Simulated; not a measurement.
# Magnetic order of Cr₂O₃ against temperature

Eskolaite (Cr₂O₃) (space group R3̄c, No. 167), a = 4.957 Å and c = 13.592 Å. Exchange couplings were calculated with the PBEsol+U functional (a plane-wave cutoff of 420 eV and 8 × 8 × 8 k-points), with U = 3.5 eV on Cr d, in the antiferromagnetic state. A classical Heisenberg model with these couplings (pairs out to 6.5 Å, 864 spins in a periodic cell) was then sampled by Monte Carlo. The order parameter is 1 when all spins follow the pattern of the state that the couplings come from.

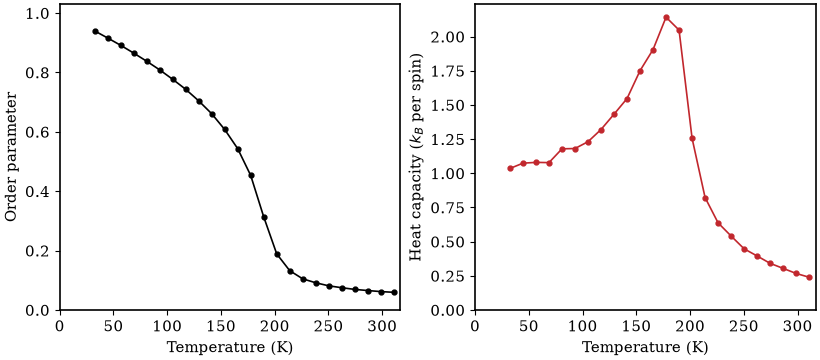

The heat capacity is highest at 178 K, and the order parameter falls through one half at 171 K. Mean-field theory with the same couplings gives 270 K, 52 % more: it leaves out fluctuations, and the small cell moves the peak down by a few per cent too. The measured Néel temperature is about 307 K (arXiv:2307.11956); whether that order has the same pattern isn't checked here.

Cost of the run (SCF, exchange couplings and bands, from a saved state, PBEsol+U, spin-polarised, Cr2O3, 10 atoms, k-mesh 8×8×8, cutoff 420 eV): 32 min of wall time on 8 threads of Arm Neoverse V1, shared host. The earlier runs whose files it reads are not counted.
